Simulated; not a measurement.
# CHAl (triplet): PBE, BLYP, r2SCAN, B97M-V, PBE0, B3LYP over vertical spin and charge gaps, def2-QZVPP

Aim: run CHAl (triplet) with these functionals over vertical spin and charge gaps, and hold them against the top wave-function level at the same points.

Program: an electronic-structure code, Gaussian basis. Level of theory: def2-QZVPP, all electrons in the functionals. These are calculated values, not measurements.

The runs, in order: PBE, BLYP, r2SCAN, B97M-V, PBE0, B3LYP, at charge 0, triplet; charge 0, singlet; charge 0, quintet; charge 1, doublet; charge 1, quartet.

2 further runs of the same task are left out: 2 set aside as unsound or not needed. Runs told in other sessions of the task aren't counted.

## 1. The system

The geometry is a PBE0/def2-TZVP stationary point (not a proven minimum).

3 atoms, charge 0, spin multiplicity 3.

Atoms are counted from 1 here; the program's logs count them from 0.

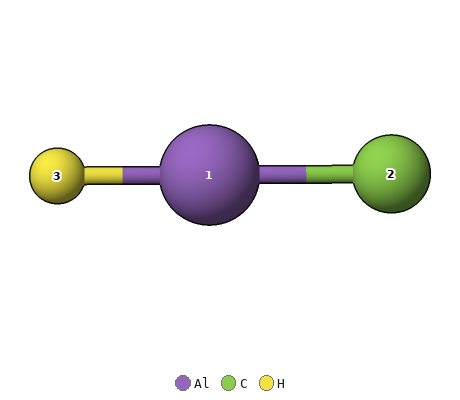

The structure; aluminium purple, carbon green, hydrogen yellow; atoms are numbered from 1 in the order of the file.

No dispersion term is added; B97M-V holds VV10 nonlocal correlation. B3LYP takes the VWN-RPA correlation.

The geometry shown and the zero of energy belong to the point charge 0, triplet. The yardstick, UCCSD(T), and other wave-function levels (R restricted, U unrestricted, valence and pair active spaces) come from earlier runs.

## 2. PBE, charge 0, triplet

Contents of in.yaml:

```yaml
crystal:
  periodic: [false, false, false]
  atoms:
    - {symbol: Al, position_ang: [0.000000, 0.000000, 0.105100]}
    - {symbol: C, position_ang: [0.000000, 0.000000, -1.811100]}
    - {symbol: H, position_ang: [0.000000, 0.000000, 1.706000]}
basis:
  gaussian: {orbitals: "def2-QZVPP.json"}
magnetization: {spin_polarized: true, initial_magnetization: 2}
hamiltonian: {xc: {name: PBE}}
output: {orbitals: {seedname: orbitals}}
```

The run is started by

```bash
> dft run in.yaml --threads 1 --pin off --events-out ev --progress --plain --max-ram 2393MiB
```

The log of the run, shortened:

```text
Functional definition: PBE
  name "PBE"
  cite "Perdew, Burke & Ernzerhof, Phys. Rev. Lett. 77, 3865 (1996) doi:10.1103/PhysRevLett.77.3865"
  parent pbe
[...]
579 factors; their error is unknown
[...]
mean field -7639.69013543 eV, -280.7534341089 hartree, gradient 9.2e-6 eV, S^2 2.005412; 4 other end points of the search recorded, 0 dependent functions left out
reference -7639.69018449 eV, -280.7534359119 hartree; 11, 9 occupied and 146, 148 virtual orbitals, 579 factors
Total energy: -7639.69018449 eV, -280.7534359119 hartree
```

Wall time 6 s (1 thread of Arm Neoverse V2, shared host).

From the report: ⟨S²⟩ of the determinant 2.005 (pure triplet: 2.00).

## 3. PBE, charge 0, singlet

in.yaml: that of step 2 with these lines changed.

```diff
@@ -8,3 +8,3 @@
   gaussian: {orbitals: "def2-QZVPP.json"}
-magnetization: {spin_polarized: true, initial_magnetization: 2}
+magnetization: {spin_polarized: true, initial_magnetization: 0}
 hamiltonian: {xc: {name: PBE}}
```

Same command.

The log of the run, shortened:

```text
Functional definition: PBE
  name "PBE"
  cite "Perdew, Burke & Ernzerhof, Phys. Rev. Lett. 77, 3865 (1996) doi:10.1103/PhysRevLett.77.3865"
  parent pbe
[...]
579 factors; their error is unknown
[...]
mean field -7639.42532037 eV, -280.7437023353 hartree, gradient 2.1e-5 eV, S^2 1.006196; 12 other end points of the search recorded, 0 dependent functions left out
reference -7639.42536676 eV, -280.7437040401 hartree; 10, 10 occupied and 147, 147 virtual orbitals, 579 factors
Total energy: -7639.42536676 eV, -280.7437040401 hartree
```

Run time: 23 s. Hardware: 1 thread of Arm Neoverse V2, shared host; peak memory 0.29 GiB.

From the report: ⟨S²⟩ of the determinant 1.006 (pure singlet: 0.00). The determinant of PBE (⟨S²⟩ 1.01) is far from a pure spin state, so its energy mixes those of several spin states; that is harmless only where they are near-degenerate.

From charge 0, triplet: +0.265 eV.

## 4. PBE, charge 0, quintet

in.yaml: that of step 3 with these lines changed.

```diff
@@ -8,3 +8,3 @@
   gaussian: {orbitals: "def2-QZVPP.json"}
-magnetization: {spin_polarized: true, initial_magnetization: 0}
+magnetization: {spin_polarized: true, initial_magnetization: 4}
 hamiltonian: {xc: {name: PBE}}
```

Same command.

The log of the run, shortened:

```text
Functional definition: PBE
  name "PBE"
  cite "Perdew, Burke & Ernzerhof, Phys. Rev. Lett. 77, 3865 (1996) doi:10.1103/PhysRevLett.77.3865"
  parent pbe
[...]
579 factors; their error is unknown
[...]
mean field -7637.30027034 eV, -280.6656081871 hartree, gradient 2.1e-5 eV, S^2 6.003937; 3 other end points of the search recorded, 0 dependent functions left out
reference -7637.30031265 eV, -280.6656097417 hartree; 12, 8 occupied and 145, 149 virtual orbitals, 579 factors
Total energy: -7637.30031265 eV, -280.6656097417 hartree
```

Run time: 5.5 s. Hardware: 1 thread of Arm Neoverse V2, shared host.

From the report: ⟨S²⟩ of the determinant 6.004 (pure quintet: 6.00).

From charge 0, triplet: +2.390 eV.

## 5. PBE, charge 1, doublet

in.yaml: that of step 4 with these lines changed.

```diff
@@ -8,3 +8,4 @@
   gaussian: {orbitals: "def2-QZVPP.json"}
-magnetization: {spin_polarized: true, initial_magnetization: 4}
+total_charge: 1
+magnetization: {spin_polarized: true, initial_magnetization: 1}
 hamiltonian: {xc: {name: PBE}}
```

Launched as before.

The log of the run, shortened:

```text
Functional definition: PBE
  name "PBE"
  cite "Perdew, Burke & Ernzerhof, Phys. Rev. Lett. 77, 3865 (1996) doi:10.1103/PhysRevLett.77.3865"
  parent pbe
[...]
579 factors; their error is unknown
[...]
mean field -7631.00285337 eV, -280.4341823818 hartree, gradient 1.2e-5 eV, S^2 1.538321; 17 other end points of the search recorded, 0 dependent functions left out
reference -7631.00289376 eV, -280.4341838660 hartree; 10, 9 occupied and 147, 148 virtual orbitals, 579 factors
Total energy: -7631.00289376 eV, -280.4341838660 hartree
```

It took 24 s on 1 thread of Arm Neoverse V2, shared host; peak memory 0.26 GiB.

From the report: ⟨S²⟩ of the determinant 1.538 (pure doublet: 0.75). The determinant of PBE (⟨S²⟩ 1.54) is far from a pure spin state, so its energy mixes those of several spin states; that is harmless only where they are near-degenerate.

From charge 0, triplet: +8.687 eV.

## 6. PBE, charge 1, quartet

in.yaml: that of step 5 with these lines changed.

```diff
@@ -9,3 +9,3 @@
 total_charge: 1
-magnetization: {spin_polarized: true, initial_magnetization: 1}
+magnetization: {spin_polarized: true, initial_magnetization: 3}
 hamiltonian: {xc: {name: PBE}}
```

Launched as before.

The log of the run, shortened:

```text
Functional definition: PBE
  name "PBE"
  cite "Perdew, Burke & Ernzerhof, Phys. Rev. Lett. 77, 3865 (1996) doi:10.1103/PhysRevLett.77.3865"
  parent pbe
[...]
579 factors; their error is unknown
[...]
mean field -7631.45763663 eV, -280.4508953583 hartree, gradient 3.1e-5 eV, S^2 3.751344; 0 other end points of the search recorded, 0 dependent functions left out
reference -7631.45767987 eV, -280.4508969476 hartree; 11, 8 occupied and 146, 149 virtual orbitals, 579 factors
Total energy: -7631.45767987 eV, -280.4508969476 hartree
```

Wall time 2.8 s (1 thread of Arm Neoverse V2, shared host).

From the report: ⟨S²⟩ of the determinant 3.751 (pure quartet: 3.75).

From charge 0, triplet: +8.233 eV.

## 7. BLYP, charge 0, triplet

Contents of in.yaml:

```yaml
crystal:
  periodic: [false, false, false]
  atoms:
    - {symbol: Al, position_ang: [0.000000, 0.000000, 0.105100]}
    - {symbol: C, position_ang: [0.000000, 0.000000, -1.811100]}
    - {symbol: H, position_ang: [0.000000, 0.000000, 1.706000]}
basis:
  gaussian: {orbitals: "def2-QZVPP.json"}
magnetization: {spin_polarized: true, initial_magnetization: 2}
hamiltonian: {xc: {name: BLYP}}
```

Same command.

The log of the run, shortened:

```text
Functional definition: BLYP
  name "BLYP"
  cite "Becke, Phys. Rev. A 38, 3098 (1988) doi:10.1103/PhysRevA.38.3098"
  cite "Lee, Yang & Parr, Phys. Rev. B 37, 785 (1988) doi:10.1103/PhysRevB.37.785"
[...]
579 factors; their error is unknown
[...]
mean field -7644.79252702 eV, -280.9409435417 hartree, gradient 8.9e-6 eV, S^2 2.003899; 4 other end points of the search recorded, 0 dependent functions left out
reference -7644.79282148 eV, -280.9409543629 hartree; 11, 9 occupied and 146, 148 virtual orbitals, 579 factors
Total energy: -7644.79282148 eV, -280.9409543629 hartree
```

Run time: 6.5 s. Hardware: 1 thread of Arm Neoverse V2, shared host.

From the report: ⟨S²⟩ of the determinant 2.004 (pure triplet: 2.00).

## 8. BLYP, charge 0, singlet

in.yaml: that of step 7 with these lines changed.

```diff
@@ -8,3 +8,3 @@
   gaussian: {orbitals: "def2-QZVPP.json"}
-magnetization: {spin_polarized: true, initial_magnetization: 2}
+magnetization: {spin_polarized: true, initial_magnetization: 0}
 hamiltonian: {xc: {name: BLYP}}
```

The command is unchanged.

The log of the run, shortened:

```text
Functional definition: BLYP
  name "BLYP"
  cite "Becke, Phys. Rev. A 38, 3098 (1988) doi:10.1103/PhysRevA.38.3098"
  cite "Lee, Yang & Parr, Phys. Rev. B 37, 785 (1988) doi:10.1103/PhysRevB.37.785"
[...]
579 factors; their error is unknown
[...]
mean field -7644.58085980 eV, -280.9331649148 hartree, gradient 5.5e-5 eV, S^2 1.004542; 12 other end points of the search recorded, 0 dependent functions left out
reference -7644.58115231 eV, -280.9331756642 hartree; 10, 10 occupied and 147, 147 virtual orbitals, 579 factors
Total energy: -7644.58115231 eV, -280.9331756642 hartree
```

Run time: 24 s. Hardware: 1 thread of Arm Neoverse V2, shared host; peak memory 0.29 GiB.

From the report: ⟨S²⟩ of the determinant 1.005 (pure singlet: 0.00). The determinant of BLYP (⟨S²⟩ 1.00) is far from a pure spin state, so its energy mixes those of several spin states; that is harmless only where they are near-degenerate.

From charge 0, triplet: +0.212 eV.

## 9. BLYP, charge 0, quintet

in.yaml: that of step 8 with these lines changed.

```diff
@@ -8,3 +8,3 @@
   gaussian: {orbitals: "def2-QZVPP.json"}
-magnetization: {spin_polarized: true, initial_magnetization: 0}
+magnetization: {spin_polarized: true, initial_magnetization: 4}
 hamiltonian: {xc: {name: BLYP}}
```

The command is unchanged.

The log of the run, shortened:

```text
Functional definition: BLYP
  name "BLYP"
  cite "Becke, Phys. Rev. A 38, 3098 (1988) doi:10.1103/PhysRevA.38.3098"
  cite "Lee, Yang & Parr, Phys. Rev. B 37, 785 (1988) doi:10.1103/PhysRevB.37.785"
[...]
579 factors; their error is unknown
[...]
mean field -7642.27404215 eV, -280.8483909298 hartree, gradient 1.3e-5 eV, S^2 6.004569; 3 other end points of the search recorded, 0 dependent functions left out
reference -7642.27431596 eV, -280.8484009920 hartree; 12, 8 occupied and 145, 149 virtual orbitals, 579 factors
Total energy: -7642.27431596 eV, -280.8484009920 hartree
```

It took 7.5 s on 1 thread of Arm Neoverse V2, shared host.

From the report: ⟨S²⟩ of the determinant 6.005 (pure quintet: 6.00).

From charge 0, triplet: +2.519 eV.

## 10. BLYP, charge 1, doublet

in.yaml: that of step 9 with these lines changed.

```diff
@@ -8,3 +8,4 @@
   gaussian: {orbitals: "def2-QZVPP.json"}
-magnetization: {spin_polarized: true, initial_magnetization: 4}
+total_charge: 1
+magnetization: {spin_polarized: true, initial_magnetization: 1}
 hamiltonian: {xc: {name: BLYP}}
```

The command is unchanged.

The log of the run, shortened:

```text
Functional definition: BLYP
  name "BLYP"
  cite "Becke, Phys. Rev. A 38, 3098 (1988) doi:10.1103/PhysRevA.38.3098"
  cite "Lee, Yang & Parr, Phys. Rev. B 37, 785 (1988) doi:10.1103/PhysRevB.37.785"
[...]
579 factors; their error is unknown
[...]
mean field -7636.26166729 eV, -280.6274402288 hartree, gradient 1.3e-5 eV, S^2 1.488539; 16 other end points of the search recorded, 0 dependent functions left out
reference -7636.26195389 eV, -280.6274507612 hartree; 10, 9 occupied and 147, 148 virtual orbitals, 579 factors
Total energy: -7636.26195389 eV, -280.6274507612 hartree
```

Run time: 20 s. Hardware: 1 thread of Arm Neoverse V2, shared host; peak memory 0.26 GiB.

From the report: ⟨S²⟩ of the determinant 1.489 (pure doublet: 0.75). The determinant of BLYP (⟨S²⟩ 1.49) is far from a pure spin state, so its energy mixes those of several spin states; that is harmless only where they are near-degenerate.

From charge 0, triplet: +8.531 eV.

## 11. BLYP, charge 1, quartet

in.yaml: that of step 10 with these lines changed.

```diff
@@ -9,3 +9,3 @@
 total_charge: 1
-magnetization: {spin_polarized: true, initial_magnetization: 1}
+magnetization: {spin_polarized: true, initial_magnetization: 3}
 hamiltonian: {xc: {name: BLYP}}
```

Launched as before.

The log of the run, shortened:

```text
Functional definition: BLYP
  name "BLYP"
  cite "Becke, Phys. Rev. A 38, 3098 (1988) doi:10.1103/PhysRevA.38.3098"
  cite "Lee, Yang & Parr, Phys. Rev. B 37, 785 (1988) doi:10.1103/PhysRevB.37.785"
[...]
579 factors; their error is unknown
[...]
mean field -7636.53915727 eV, -280.6376377974 hartree, gradient 4.6e-6 eV, S^2 3.751973; 0 other end points of the search recorded, 0 dependent functions left out
reference -7636.53944372 eV, -280.6376483243 hartree; 11, 8 occupied and 146, 149 virtual orbitals, 579 factors
Total energy: -7636.53944372 eV, -280.6376483243 hartree
```

Run time: 3.1 s. Hardware: 1 thread of Arm Neoverse V2, shared host.

From the report: ⟨S²⟩ of the determinant 3.752 (pure quartet: 3.75).

From charge 0, triplet: +8.253 eV.

## 12. r2SCAN, charge 0, triplet

in.yaml: that of step 11 with these lines changed.

```diff
@@ -8,4 +8,3 @@
   gaussian: {orbitals: "def2-QZVPP.json"}
-total_charge: 1
-magnetization: {spin_polarized: true, initial_magnetization: 3}
-hamiltonian: {xc: {name: BLYP}}
+magnetization: {spin_polarized: true, initial_magnetization: 2}
+hamiltonian: {xc: {name: r2SCAN}}
```

Launched as before.

The log of the run, shortened:

```text
Functional definition: r2SCAN
  name "r2SCAN"
  cite "Furness, Kaplan, Ning, Perdew & Sun, J. Phys. Chem. Lett. 11, 8208 (2020) doi:10.1021/acs.jpclett.0c02405"
  cite "Furness, Kaplan, Ning, Perdew & Sun, J. Phys. Chem. Lett. 11, 9248 (2020) doi:10.1021/acs.jpclett.0c03077"
  parent r2scan
[...]
579 factors; their error is unknown
[...]
mean field -7643.34040738 eV, -280.8875791292 hartree, gradient 1.8e-5 eV, S^2 2.015034; 5 other end points of the search recorded, 0 dependent functions left out
reference -7643.34042711 eV, -280.8875798542 hartree; 11, 9 occupied and 146, 148 virtual orbitals, 579 factors
Total energy: -7643.34042711 eV, -280.8875798542 hartree
```

Wall time 21 s (1 thread of Arm Neoverse V2, shared host); peak memory 0.29 GiB.

From the report: ⟨S²⟩ of the determinant 2.015 (pure triplet: 2.00).

## 13. r2SCAN, charge 0, singlet

in.yaml: that of step 12 with these lines changed.

```diff
@@ -8,3 +8,3 @@
   gaussian: {orbitals: "def2-QZVPP.json"}
-magnetization: {spin_polarized: true, initial_magnetization: 2}
+magnetization: {spin_polarized: true, initial_magnetization: 0}
 hamiltonian: {xc: {name: r2SCAN}}
```

Same command.

The log of the run, shortened:

```text
Functional definition: r2SCAN
  name "r2SCAN"
  cite "Furness, Kaplan, Ning, Perdew & Sun, J. Phys. Chem. Lett. 11, 8208 (2020) doi:10.1021/acs.jpclett.0c02405"
  cite "Furness, Kaplan, Ning, Perdew & Sun, J. Phys. Chem. Lett. 11, 9248 (2020) doi:10.1021/acs.jpclett.0c03077"
  parent r2scan
[...]
579 factors; their error is unknown
[...]
mean field -7643.16821225 eV, -280.8812510746 hartree, gradient 4.7e-5 eV, S^2 1.013295; 5 other end points of the search recorded, 0 dependent functions left out
reference -7643.16823183 eV, -280.8812517942 hartree; 10, 10 occupied and 147, 147 virtual orbitals, 579 factors
Total energy: -7643.16823183 eV, -280.8812517942 hartree
```

Run time: 26 s. Hardware: 1 thread of Arm Neoverse V2, shared host; peak memory 0.29 GiB.

From the report: ⟨S²⟩ of the determinant 1.013 (pure singlet: 0.00). The determinant of r2SCAN (⟨S²⟩ 1.01) is far from a pure spin state, so its energy mixes those of several spin states; that is harmless only where they are near-degenerate.

From charge 0, triplet: +0.172 eV.

## 14. r2SCAN, charge 0, quintet

in.yaml: that of step 13 with these lines changed.

```diff
@@ -8,3 +8,3 @@
   gaussian: {orbitals: "def2-QZVPP.json"}
-magnetization: {spin_polarized: true, initial_magnetization: 0}
+magnetization: {spin_polarized: true, initial_magnetization: 4}
 hamiltonian: {xc: {name: r2SCAN}}
```

Launched as before.

The log of the run, shortened:

```text
Functional definition: r2SCAN
  name "r2SCAN"
  cite "Furness, Kaplan, Ning, Perdew & Sun, J. Phys. Chem. Lett. 11, 8208 (2020) doi:10.1021/acs.jpclett.0c02405"
  cite "Furness, Kaplan, Ning, Perdew & Sun, J. Phys. Chem. Lett. 11, 9248 (2020) doi:10.1021/acs.jpclett.0c03077"
  parent r2scan
[...]
579 factors; their error is unknown
[...]
mean field -7641.26597660 eV, -280.8113452041 hartree, gradient 2.5e-6 eV, S^2 6.010232; 3 other end points of the search recorded, 0 dependent functions left out
reference -7641.26599433 eV, -280.8113458556 hartree; 12, 8 occupied and 145, 149 virtual orbitals, 579 factors
Total energy: -7641.26599433 eV, -280.8113458556 hartree
```

It took 16 s on 1 thread of Arm Neoverse V2, shared host; peak memory 0.27 GiB.

From the report: ⟨S²⟩ of the determinant 6.010 (pure quintet: 6.00).

From charge 0, triplet: +2.074 eV.

## 15. r2SCAN, charge 1, doublet

in.yaml: that of step 14 with these lines changed.

```diff
@@ -8,3 +8,4 @@
   gaussian: {orbitals: "def2-QZVPP.json"}
-magnetization: {spin_polarized: true, initial_magnetization: 4}
+total_charge: 1
+magnetization: {spin_polarized: true, initial_magnetization: 1}
 hamiltonian: {xc: {name: r2SCAN}}
```

Launched as before.

The log of the run, shortened:

```text
Functional definition: r2SCAN
  name "r2SCAN"
  cite "Furness, Kaplan, Ning, Perdew & Sun, J. Phys. Chem. Lett. 11, 8208 (2020) doi:10.1021/acs.jpclett.0c02405"
  cite "Furness, Kaplan, Ning, Perdew & Sun, J. Phys. Chem. Lett. 11, 9248 (2020) doi:10.1021/acs.jpclett.0c03077"
  parent r2scan
[...]
579 factors; their error is unknown
[...]
mean field -7634.89723760 eV, -280.5772983627 hartree, gradient 1.7e-5 eV, S^2 1.617972; 13 other end points of the search recorded, 0 dependent functions left out
reference -7634.89725201 eV, -280.5772988921 hartree; 10, 9 occupied and 147, 148 virtual orbitals, 579 factors
Total energy: -7634.89725201 eV, -280.5772988921 hartree
```

It took 49 s on 1 thread of Arm Neoverse V2, shared host; peak memory 0.34 GiB.

From the report: ⟨S²⟩ of the determinant 1.618 (pure doublet: 0.75). The determinant of r2SCAN (⟨S²⟩ 1.62) is far from a pure spin state, so its energy mixes those of several spin states; that is harmless only where they are near-degenerate.

From charge 0, triplet: +8.443 eV.

## 16. r2SCAN, charge 1, quartet

in.yaml: that of step 15 with these lines changed.

```diff
@@ -9,3 +9,3 @@
 total_charge: 1
-magnetization: {spin_polarized: true, initial_magnetization: 1}
+magnetization: {spin_polarized: true, initial_magnetization: 3}
 hamiltonian: {xc: {name: r2SCAN}}
```

Launched as before.

The log of the run, shortened:

```text
Functional definition: r2SCAN
  name "r2SCAN"
  cite "Furness, Kaplan, Ning, Perdew & Sun, J. Phys. Chem. Lett. 11, 8208 (2020) doi:10.1021/acs.jpclett.0c02405"
  cite "Furness, Kaplan, Ning, Perdew & Sun, J. Phys. Chem. Lett. 11, 9248 (2020) doi:10.1021/acs.jpclett.0c03077"
  parent r2scan
[...]
579 factors; their error is unknown
[...]
mean field -7635.47152382 eV, -280.5984029919 hartree, gradient 3.6e-5 eV, S^2 3.752494; 0 other end points of the search recorded, 0 dependent functions left out
reference -7635.47153874 eV, -280.5984035403 hartree; 11, 8 occupied and 146, 149 virtual orbitals, 579 factors
Total energy: -7635.47153874 eV, -280.5984035403 hartree
```

It took 6 s on 1 thread of Arm Neoverse V2, shared host.

From the report: ⟨S²⟩ of the determinant 3.752 (pure quartet: 3.75).

From charge 0, triplet: +7.869 eV.

## 17. B97M-V, charge 0, triplet

in.yaml: that of step 16 with these lines changed.

```diff
@@ -8,4 +8,3 @@
   gaussian: {orbitals: "def2-QZVPP.json"}
-total_charge: 1
-magnetization: {spin_polarized: true, initial_magnetization: 3}
-hamiltonian: {xc: {name: r2SCAN}}
+magnetization: {spin_polarized: true, initial_magnetization: 2}
+hamiltonian: {xc: {name: B97M-V}}
```

Launched as before.

The log of the run, shortened:

```text
Functional definition: B97M-V
  name "B97M-V"
  cite "Mardirossian & Head-Gordon, J. Chem. Phys. 142, 074111 (2015) doi:10.1063/1.4907719"
  cite "Becke, J. Chem. Phys. 107, 8554 (1997) doi:10.1063/1.475007"
  cite "Vydrov & Van Voorhis, J. Chem. Phys. 133, 244103 (2010) doi:10.1063/1.3521275"
  # Of w^i u^j: cxij and so on, Table III.
[...]
  gx(w, u) = cx00 + cx01*u + cx02*u^2 + (cx10 + cx11*u)*w
[...]
  gos(w, u) = cos00 + cos01*u + cos03*u^3 + cos10*w + cos32*w^3*u^2
[...]
      + integral(e_c_pw_mod_opposite_spin*gos(b97_w_opposite, b97_u_opposite)) + vv10(b, c)
579 factors; their error is unknown
[...]
mean field -7643.29025035 eV, -280.8857358922 hartree, gradient 4.0e-5 eV, S^2 2.007487; 5 other end points of the search recorded, 0 dependent functions left out
reference -7643.29032006 eV, -280.8857384540 hartree; 11, 9 occupied and 146, 148 virtual orbitals, 579 factors
Total energy: -7643.29032006 eV, -280.8857384540 hartree
```

Run time: 23 s. Hardware: 1 thread of Arm Neoverse V2, shared host; peak memory 0.31 GiB.

From the report: ⟨S²⟩ of the determinant 2.007 (pure triplet: 2.00).

(Part 1 of 2 ends here.)
